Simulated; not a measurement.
## SrZn5 (Pnma): relaxation for a chemical potential

A reference phase for chemical potentials: SrZn5 (Pnma).

Program: an electronic-structure code. Level of theory: plane-wave PAW DFT, r2SCAN; relaxation of a reference phase for chemical potentials; PAW set soft_1. Results are calculated unless marked as measured.

## Step 1: The structure

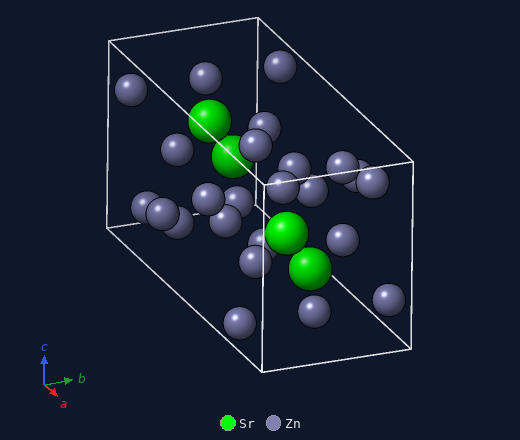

Start, viewed slightly off an axis; strontium green, zinc blue. Some periodic images of atoms are drawn too.

## Step 2: Reference phase

Cell and atoms are relaxed together, until forces and stress fall under their thresholds.

Contents of r2scan/input.yaml:

```yaml
crystal:
  lattice:
    - [12.9166502, 0.0, 0.0]
    - [0.0, 5.2691632, 0.0]
    - [0.0, 0.0, 6.6192988]
  atoms:
    - { symbol: Sr, position: [0.91114292, 0.25, 0.64298303] }
    - { symbol: Sr, position: [0.08885708, 0.75, 0.35701697] }
    - { symbol: Sr, position: [0.58885708, 0.75, 0.14298303] }
    - { symbol: Sr, position: [0.41114292, 0.25, 0.85701697] }
    - { symbol: Zn, position: [0.51974846, 0.25, 0.40578526] }
    - { symbol: Zn, position: [0.48025154, 0.75, 0.59421474] }
    - { symbol: Zn, position: [0.98025154, 0.75, 0.90578526] }
    - { symbol: Zn, position: [0.01974846, 0.25, 0.09421474] }
    - { symbol: Zn, position: [0.21278253, 0.25, 0.16227058] }
    - { symbol: Zn, position: [0.78721747, 0.75, 0.83772942] }
    - { symbol: Zn, position: [0.28721747, 0.75, 0.66227058] }
    - { symbol: Zn, position: [0.71278253, 0.25, 0.33772942] }
    - { symbol: Zn, position: [0.20639128, 0.25, 0.54600998] }
    - { symbol: Zn, position: [0.79360872, 0.75, 0.45399002] }
    - { symbol: Zn, position: [0.29360872, 0.75, 0.04600998] }
    - { symbol: Zn, position: [0.70639128, 0.25, 0.95399002] }
    - { symbol: Zn, position: [0.35524188, 0.9998883, 0.34903909] }
    - { symbol: Zn, position: [0.64475812, 0.4998883, 0.65096091] }
    - { symbol: Zn, position: [0.14475812, 0.0001117, 0.84903909] }
    - { symbol: Zn, position: [0.85524188, 0.5001117, 0.15096091] }
    - { symbol: Zn, position: [0.64475812, 0.0001117, 0.65096091] }
    - { symbol: Zn, position: [0.35524188, 0.5001117, 0.34903909] }
    - { symbol: Zn, position: [0.85524188, 0.9998883, 0.15096091] }
    - { symbol: Zn, position: [0.14475812, 0.4998883, 0.84903909] }
basis:
  ecutwfc: 500
  xc_grid: 2
hamiltonian:
  xc: r2scan
  pseudopotentials: { kind: paw, paw: { folder: soft_1 } }
kpoints:
  mp_grid: { grid: [3, 8, 6] }
scf:
  occupations: { method: fermi_dirac, width: 0.05 }
  max_iter: 150
output:
  forces: true
  stress: true
relax:
  f_tol: 0.01
  max_steps: 60
  cell: {}
checkpoint:
  write: "../r2scan.run"
  compress: false
  write_wavefunctions: false
  write_every: 100000
```

Launch:

```console
$ dft run input.yaml --threads 4 --pin off --max-ram 6594MiB --backend cpu --events-out ev --progress --plain --runs-dir out
```

Numbers of over 12 decimals in the logs are rounded to 6 here.

The program printed:

```text
[... repeated set-up lines and file paths are left out, and long positions are rounded to six places ...]
Engine: dft, aarch64-unknown-linux-gnu
Pseudopotentials: kind: paw
Pseudopotential: Sr, paw, valence charge 10, recommended cutoff 500 eV (meta_gga), soft_1/Sr.paw
Pseudopotential: Zn, paw, valence charge 12, recommended cutoff 500 eV (meta_gga), soft_1/Zn.paw
Functional definition: r2SCAN
  parameter k0 = 0.174
  parameter k1 = 0.065
  parameter a1 = 4.9479
  exchange = r2scan_x(k0 = k0, k1 = k1, a1 = a1)
  correlation = r2scan_c
Crystal: 24 atoms, lattice volume = 450.509 Å³
Basis set: ecut = 500 eV, 11461 PW (Γ), exchange–correlation on 192×80×100 points (8 copies of the dense FFT grid, shifted against one another)
Bands: 168, of which v1, the nominal top of the filled ones, is band 140 counted from 1 (139 counted from 0)
Symmetry: 8 space group operations
Space group: Pnma (ITA 62), of the structure as read, at distance tolerance 7.7e-5 Å
k-points: 40 of 144
Non-local potential: Sr, projectors of the file, l = 0: 3, l = 1: 2, l = 2: 2
Non-local potential: Zn, projectors of the file, l = 0: 2, l = 1: 2, l = 2: 3, l = 3: 1
PAW form: soft (Blöchl's): semilocal exchange-correlation on the pseudo side does not see the compensation charge
PAW frozen core: Sr, regenerated for the run's functional (the file was generated under x = pbe(κ = 0.804, μ = 0.219515), c = pbe(β = 0.066725))
PAW frozen core: Zn, regenerated for the run's functional (the file was generated under x = pbe(κ = 0.804, μ = 0.219515), c = pbe(β = 0.066725))
PAW one-centre angular grid: Sr, 302 points (default); XC on 160 Gauss nodes
PAW one-centre angular grid: Zn, 590 points (default); XC on 160 Gauss nodes
Initial density: superposition of atomic densities (chi_scale 0.1, normalization cell, long waves kept (reshape's long-wave potential 0.02 eV rms))
Initial wavefunctions: pseudopotential atomic-orbital guess
Functional: x = r2scan, c = r2scan; τ floored in thin density (d = 2e-4 eV/Å³)
SCF iter   1: F=—  HF=-80745.531884 eV  |F-HF|=—  |Δ(HF+E_count)|=         —  Δρ=6.60e-2  dr2=2.69e1  dr2_τ=3.67e-1  ethr=3.10e-3  ⟨swp⟩=8.1  Hψ=36673  notcnv=0  defer=264
preconditioner: auto → Kerker (q_TF=auto, 2.520 Å⁻¹)  [metal: Δε(μ)=0.005 eV  Ē_g=9.694 eV  σ=0.050 eV  W_gap=0.02  n_scr=122 (ndim 8)  ℏωp=28.9 eV  f_vac=0.000  D(μ)=9.32/eV (n_scr^D=56)]
SCF iter   2: F=—  HF=-80741.137371 eV  |F-HF|=—  |Δ(HF+E_count)|=    4.39e0  Δρ=2.74e-2  dr2=4.83e0  dr2_τ=8.25e-2  ethr=3.10e-3  ⟨swp⟩=2.8  Hψ=13302  notcnv=0  defer=657
SCF iter   3: F=—  HF=-80740.600583 eV  |F-HF|=—  |Δ(HF+E_count)|=   5.37e-1  Δρ=1.58e-2  dr2=2.98e0  dr2_τ=9.01e-3  ethr=1.72e-3  ⟨swp⟩=2.1  Hψ=12995  notcnv=0  defer=677
SCF iter   4: F=—  HF=-80740.339542 eV  |F-HF|=—  |Δ(HF+E_count)|=   2.61e-1  Δρ=9.16e-3  dr2=2.97e-1  dr2_τ=1.52e-3  ethr=1.06e-3  ⟨swp⟩=3.6  Hψ=11642  notcnv=0  defer=677
SCF iter   5: F=—  HF=-80740.357052 eV  |F-HF|=—  |Δ(HF+E_count)|=   1.75e-2  Δρ=2.74e-3  dr2=2.35e-2  dr2_τ=3.33e-3  ethr=1.06e-4  ⟨swp⟩=2.8  Hψ=13730  notcnv=0  defer=732
SCF iter   6: F=—  HF=-80740.362810 eV  |F-HF|=—  |Δ(HF+E_count)|=   5.76e-3  Δρ=2.01e-3  dr2=1.02e-2  dr2_τ=2.14e-4  ethr=8.40e-6  ⟨swp⟩=2.0  Hψ=11336  notcnv=0  defer=732
SCF iter   7: F=—  HF=-80740.361273 eV  |F-HF|=—  |Δ(HF+E_count)|=   1.54e-3  Δρ=7.43e-4  dr2=2.95e-3  dr2_τ=5.24e-5  ethr=3.65e-6  ⟨swp⟩=2.0  Hψ=10176  notcnv=0  defer=732
SCF iter   8: F=—  HF=-80740.361426 eV  |F-HF|=—  |Δ(HF+E_count)|=   1.54e-4  Δρ=1.65e-4  dr2=2.50e-4  dr2_τ=2.04e-6  ethr=1.05e-6  ⟨swp⟩=2.0  Hψ=11445  notcnv=0  defer=732
SCF iter   9: F=—  HF=-80740.361466 eV  |F-HF|=—  |Δ(HF+E_count)|=   3.96e-5  Δρ=7.37e-5  dr2=1.92e-5  dr2_τ=1.75e-7  ethr=8.92e-8  ⟨swp⟩=2.0  Hψ=11633  notcnv=0  defer=732
SCF iter  10: F=—  HF=-80740.361272 eV  |F-HF|=—  |Δ(HF+E_count)|=   1.94e-4  Δρ=3.77e-5  dr2=4.48e-6  dr2_τ=8.19e-8  ethr=6.84e-9  ⟨swp⟩=2.0  Hψ=11477  notcnv=0  defer=732
SCF iter  11: F=—  HF=-80740.361273 eV  |F-HF|=—  |Δ(HF+E_count)|=   4.59e-7  Δρ=1.36e-5  dr2=9.25e-7  dr2_τ=1.10e-8  ethr=1.60e-9  ⟨swp⟩=2.0  Hψ=10906  notcnv=0  defer=732
SCF iter  12: F=—  HF=-80740.361273 eV  |F-HF|=—  |Δ(HF+E_count)|=   3.95e-7  Δρ=4.92e-6  dr2=1.05e-7  dr2_τ=1.68e-9  ethr=3.30e-10  ⟨swp⟩=2.0  Hψ=11447  notcnv=0  defer=732
SCF iter  13: F=-80740.361273 eV  HF=-80740.361273 eV  |F-HF|=1.05e-9  |Δ(HF+E_count)|=   4.63e-9  Δρ=2.11e-6  dr2=2.34e-8  dr2_τ=3.25e-10  ethr=3.57e-11  ⟨swp⟩=5.0  Hψ=25650  notcnv=0
SCF 1 converged in 13 iterations: F = -80740.361273 eV  dr2 = 2.34e-8
  greatest PAW one-centre occupation: 0.989 electrons in one spin orbital (limit 2), on the Sr atom at site 3 (counted from 0), in its partial waves of l = 0
relax step   1: F+E_penalty+E_count = -80740.36127316 eV  Δ(F+E_penalty+E_count) = +0.000e0 eV  max|allowed force component| = 4.656e-2 eV/Å  Δτ_max = 0.0000 Å  P = -0.225 GPa  Ω = 450.509 Å³  (13 SCF iters, dr2 threshold 1.00e-7 eV, accepted)
[... the SCF cycles and remarks between the steps are left out from here to the last step ...]
relax step   2: F+E_penalty+E_count = -80740.37942984 eV  Δ(F+E_penalty+E_count) = -1.816e-2 eV  max|allowed force component| = 3.891e-2 eV/Å  Δτ_max = 0.0198 Å  P = -0.047 GPa  Ω = 449.309 Å³  energy of the carried Pulay correction = +3.677e-4 eV  (8 SCF iters, dr2 threshold 2.39e-6 eV, accepted)
relax step   3: F+E_penalty+E_count = -80740.38207200 eV  Δ(F+E_penalty+E_count) = -2.642e-3 eV  max|allowed force component| = 2.369e-2 eV/Å  Δτ_max = 0.0102 Å  P = +0.017 GPa  Ω = 448.997 Å³  energy of the carried Pulay correction = +4.633e-4 eV  (9 SCF iters, dr2 threshold 9.46e-8 eV, accepted)
relax step   4: F+E_penalty+E_count = -80740.38304267 eV  Δ(F+E_penalty+E_count) = -9.707e-4 eV  max|allowed force component| = 3.209e-3 eV/Å  Δτ_max = 0.0123 Å  P = -0.013 GPa  Ω = 449.344 Å³  energy of the carried Pulay correction = +3.569e-4 eV  (10 SCF iters, dr2 threshold 3.51e-8 eV, accepted)
Initial wavefunctions: pseudopotential atomic-orbital guess (no wavefunctions were taken with the density)
iter 1 solved again at ethr=1.49e-7 eV; its pass at ethr=3.10e-3 eV (dr2=4.17e-4 eV) is discarded
SCF iter   1: F=—  HF=-80740.382832 eV  |F-HF|=—  |Δ(HF+E_count)|=         —  Δρ=4.60e-5  dr2=3.84e-7  dr2_τ=5.57e-7  ethr=1.49e-7  ⟨swp⟩=5.3  Hψ=58603  notcnv=0
SCF iter   2: F=—  HF=-80740.382739 eV  |F-HF|=—  |Δ(HF+E_count)|=   9.29e-5  Δρ=2.40e-5  dr2=1.62e-7  dr2_τ=4.34e-7  ethr=1.37e-10  ⟨swp⟩=3.3  Hψ=15875  notcnv=0
SCF iter   3: F=—  HF=-80740.382769 eV  |F-HF|=—  |Δ(HF+E_count)|=   3.08e-5  Δρ=4.91e-6  dr2=4.13e-8  dr2_τ=2.60e-9  ethr=5.77e-11  ⟨swp⟩=2.0  Hψ=12384  notcnv=0
SCF iter   4: F=—  HF=-80740.382770 eV  |F-HF|=—  |Δ(HF+E_count)|=   7.34e-8  Δρ=7.20e-7  dr2=6.87e-10  dr2_τ=2.99e-10  ethr=1.47e-11  ⟨swp⟩=2.0  Hψ=11694  notcnv=0
SCF iter   5: F=-80740.382770 eV  HF=-80740.382770 eV  |F-HF|=1.32e-9  |Δ(HF+E_count)|=   1.65e-8  Δρ=3.18e-7  dr2=2.35e-10  dr2_τ=2.53e-11  ethr=1.00e-12  ⟨swp⟩=5.0  Hψ=28114  notcnv=0
SCF 5 converged in 5 iterations: F = -80740.382770 eV  dr2 = 2.35e-10
relax step   5: F+E_penalty+E_count = -80740.38276958 eV  Δ(F+E_penalty+E_count) = +2.731e-4 eV  max|allowed force component| = 3.217e-3 eV/Å  Δτ_max = 0.0000 Å  P = -0.014 GPa  Ω = 449.344 Å³  stress off target by 1.53e-2 GPa  SCF on the basis re-selected at this cell (its energy is not comparable with the rows above)  (5 SCF iters)
basis re-selected at this cell: Δ(F+E_penalty+E_count) = +2.731e-4 eV, ΔP = -0.001 GPa vs the last step (what re-selecting the basis moved, of the pressure what is left beyond the Pulay correction that the steps carried, after the strain that the cell walked [...]
SCF converged after 5 iterations
Free energy (F): -80740.382770 eV
Harris-Foulkes:  -80740.382770 eV  (|F-HF|=1.32e-9)
Internal energy: -80740.306399 eV  (E = F + TS)
E sigma→0 (E₀):  -80740.344584 eV
Entropy (-TS):   -0.076371 eV (-3.182 meV/atom)
Fermi energy:    9.670277 eV
--- Per-component energies (eV) ---
  E_band       = 288.617361
  E_kinetic    = 3871.407517
  E_local      = -43791.167333  (includes V_loc(G=0)·N_el)
  E_nonlocal   = 17351.775371
  E_hartree    = 16644.332841
  E_xc         = -2062.681099
  E_vxc        = -1725.664493  (∫ρ·V_xc dr)
  E_paw        = -49109.826935  (= ΣΔE_a)
  E_vpaw       = -8801.269938  (= ΣTr[D̂ρ^β])
  E_aug_tail   = 0.001425  (compensation charges beyond the density's cutoff)
  E_vtau       = 94.870591  (kinetic-family band-sum trace: ∫τ·v_τ [+ j·A + Jᵃ·Aᵃ] dr)
  E_ewald      = -23639.911704
  E_core_change = -4.236482  (= ΣΔE_core)
  E_smearing   = -0.076371  (= −TS)
  E_closure    = 0.000000  (closes the sum)
  Σ components = -80740.382770   (vs F -80740.382770, Δ=0.00e0)
--- Forces (eV/Å), atoms counted from 1 ---
  atom   1  Sr     0.00321724    -0.00000000    -0.00149022
  atom   2  Sr    -0.00321724     0.00000000     0.00149022
  atom   3  Sr    -0.00321724    -0.00000000    -0.00149022
  atom   4  Sr     0.00321724     0.00000000     0.00149022
  atom   5  Zn     0.00062110     0.00000000     0.00281880
  atom   6  Zn    -0.00062110     0.00000000    -0.00281880
  atom   7  Zn    -0.00062110    -0.00000000     0.00281880
  atom   8  Zn     0.00062110     0.00000000    -0.00281880
  atom   9  Zn    -0.00233805    -0.00000000    -0.00130318
  atom  10  Zn     0.00233805     0.00000000     0.00130318
  atom  11  Zn     0.00233805    -0.00000000    -0.00130318
  atom  12  Zn    -0.00233805     0.00000000     0.00130318
  atom  13  Zn     0.00155413     0.00000000    -0.00017851
  atom  14  Zn    -0.00155413    -0.00000000     0.00017851
  atom  15  Zn    -0.00155413     0.00000000    -0.00017851
  atom  16  Zn     0.00155413    -0.00000000     0.00017851
  atom  17  Zn    -0.00019142     0.00010983     0.00071265
  atom  18  Zn     0.00019142     0.00010983    -0.00071265
  atom  19  Zn     0.00019142    -0.00010983     0.00071265
  atom  20  Zn    -0.00019142    -0.00010983    -0.00071265
  atom  21  Zn     0.00019142    -0.00010983    -0.00071265
  atom  22  Zn    -0.00019142    -0.00010983     0.00071265
  atom  23  Zn    -0.00019142     0.00010983    -0.00071265
  atom  24  Zn     0.00019142     0.00010983     0.00071265
  max |Σ_I F_I| component: 1.08e-18 eV/Å
--- Stress (GPa, compression-positive) ---
       -0.015291       0.000000       0.000000
        0.000000      -0.013657      -0.000000
        0.000000      -0.000000      -0.012835
  P = ⅓ Tr σ = -0.0139 GPa (-0.139 kbar)
--- Relaxed structure (4 steps of the walk, 4 accepted, 1 SCFs on fresh bases) ---
  F+E_penalty+E_count = -80740.38276958 eV   max|allowed force component| = 3.217e-3 eV/Å   (the final SCF, on the basis selected at the relaxed cell)
  cell:  # Å, volume = 449.3442 Å³
    - [12.968661, 0, 0]
    - [0, 5.210690, -1.911504435561286e-18]
    - [0, -2.401295715514277e-18, 6.649497]
  atoms:
    - { symbol: Sr, position: [0.911024, 0.25, 0.640353] }
    - { symbol: Sr, position: [0.088976, 0.75, 0.359647] }
    - { symbol: Sr, position: [0.588976, 0.75, 0.140353] }
    - { symbol: Sr, position: [0.411024, 0.25, 0.859647] }
    - { symbol: Zn, position: [0.520322, 0.25, 0.406960] }
    - { symbol: Zn, position: [0.479678, 0.75, 0.593040] }
    - { symbol: Zn, position: [0.979678, 0.75, 0.906960] }
    - { symbol: Zn, position: [0.020322, 0.25, 0.093040] }
    - { symbol: Zn, position: [0.212741, 0.25, 0.166586] }
    - { symbol: Zn, position: [0.787259, 0.75, 0.833414] }
    - { symbol: Zn, position: [0.287259, 0.75, 0.666586] }
    - { symbol: Zn, position: [0.712741, 0.25, 0.333414] }
    - { symbol: Zn, position: [0.207445, 0.25, 0.549649] }
    - { symbol: Zn, position: [0.792555, 0.75, 0.450351] }
    - { symbol: Zn, position: [0.292555, 0.75, 0.049649] }
    - { symbol: Zn, position: [0.707445, 0.25, 0.950351] }
    - { symbol: Zn, position: [0.355485, 0.999943, 0.351808] }
    - { symbol: Zn, position: [0.644515, 0.499943, 0.648192] }
    - { symbol: Zn, position: [0.144515, 5.6915686944361224e-5, 0.851808] }
    - { symbol: Zn, position: [0.855485, 0.500057, 0.148192] }
    - { symbol: Zn, position: [0.644515, 5.691568694436082e-5, 0.648192] }
    - { symbol: Zn, position: [0.355485, 0.500057, 0.351808] }
    - { symbol: Zn, position: [0.855485, 0.999943, 0.148192] }
    - { symbol: Zn, position: [0.144515, 0.499943, 0.851808] }
```

Run time: 11 min. Hardware: 4 threads of Arm Neoverse V1, shared host; peak memory 4.1 GiB; 45 min of CPU time.

Step by step:

| step | energy less that of the first step (eV) | largest force component (eV/Å) | pressure (GPa) | volume (Å³) |
| --- | --- | --- | --- | --- |
| 1 | 0.0000 | 0.0466 | -0.22 | 450.51 |
| 2 | -0.0182 | 0.0389 | -0.05 | 449.31 |
| 3 | -0.0208 | 0.0237 | 0.02 | 449.00 |
| 4 | -0.0218 | 0.0032 | -0.01 | 449.34 |
| 5* | -0.0215 | 0.0032 | -0.01 | 449.34 |

Relaxation steps marked * repeat the geometry before them on a plane-wave basis chosen anew for their cell, so energy and pressure can jump there.

The run keeps the 8 symmetry operations that it works with, so distortions that break them were not tested.

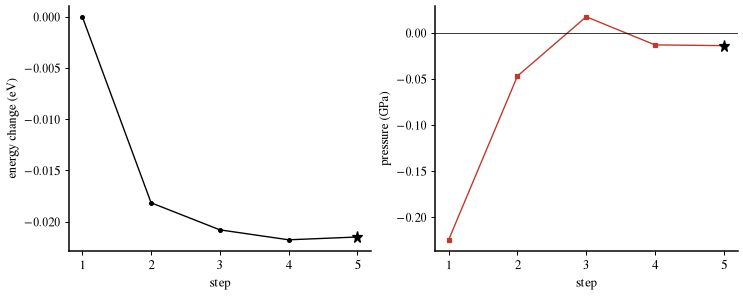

Energy and pressure along the relaxation. Stars mark steps on a basis chosen anew.

| conventional cell, symmetrised | before | after | change |
| --- | --- | --- | --- |
| a (Å) | 12.917 | 12.969 | +0.4 % |
| b (Å) | 5.269 | 5.211 | -1.1 % |
| c (Å) | 6.619 | 6.649 | +0.5 % |
| volume (Å³/atom) | 18.77 | 18.72 | -0.3 % |

The atoms that moved most (Å, as changes of fractional coordinates times the final cell):

| atom | dx | dy | dz | length |
| --- | --- | --- | --- | --- |
| Zn11 | 0.001 | 0.000 | 0.029 | 0.029 |
| Zn12 | -0.001 | 0.000 | -0.029 | 0.029 |
| Zn9 | -0.001 | 0.000 | 0.029 | 0.029 |
| Zn10 | 0.001 | 0.000 | -0.029 | 0.029 |
| Zn16 | 0.014 | 0.000 | -0.024 | 0.028 |
| Zn14 | -0.014 | 0.000 | -0.024 | 0.028 |
| Zn13 | 0.014 | 0.000 | 0.024 | 0.028 |
| Zn15 | -0.014 | 0.000 | 0.024 | 0.028 |

Final coordinates:

```xyz
24
Lattice="12.9687 0.0000 0.0000 0.0000 5.2107 0.0000 0.0000 0.0000 6.6495" Properties=species:S:1:pos:R:3 pbc="T T T"
Sr   11.8148    1.3027    4.2580
Sr    1.1539    3.9080    2.3915
Sr    7.6382    3.9080    0.9333
Sr    5.3304    1.3027    5.7162
Zn    6.7479    1.3027    2.7061
Zn    6.2208    3.9080    3.9434
Zn   12.7051    3.9080    6.0308
Zn    0.2635    1.3027    0.6187
Zn    2.7590    1.3027    1.1077
Zn   10.2097    3.9080    5.5418
Zn    3.7254    3.9080    4.4325
Zn    9.2433    1.3027    2.2170
Zn    2.6903    1.3027    3.6549
Zn   10.2784    3.9080    2.9946
Zn    3.7940    3.9080    0.3301
Zn    9.1746    1.3027    6.3194
Zn    4.6102    5.2104    2.3393
Zn    8.3585    2.6050    4.3102
Zn    1.8742    0.0003    5.6641
Zn   11.0945    2.6056    0.9854
Zn    8.3585    0.0003    4.3102
Zn    4.6102    2.6056    2.3393
Zn   11.0945    5.2104    0.9854
Zn    1.8742    2.6050    5.6641
```

This step gave:

| Item | Value |
| --- | --- |
| energy per atom on the program's zero | -3364.1810 eV |

The relaxation ends with a largest force component of 0.0032 eV/Å and a pressure of -0.01 GPa.

## Step 3: What came out

| Item | Value |
| --- | --- |
| formation energy from Sr (fcc) and Zn (hcp) | -0.262 eV/atom |
| volume per atom, start and end | 18.77 and 18.72 Å³ |
| cell vectors at the end, lengths | 12.969, 5.211, 6.649 Å |

The cell shrank by 0.3 % in volume. First to last step the energy falls by 0.021 eV, across changes of basis; the largest move, 0.029 Å, is that of Zn11 and 3 other atoms alike. The energy per atom is on the program's own zero and has a meaning only in differences between runs alike.

[Logs are printed without paths, hosts, clocks, repeated set-up lines and the standing remarks that a program may print on its own settings, such as how far it seeks lower states.]

[Elemental Th, Pa, Ac and Ra were run at their measured lattice, without relaxation.]

[Hosts, paths, dates, database ids (printed as entryN), source tags and the programs' standing remarks are cut or masked in the printed files.]
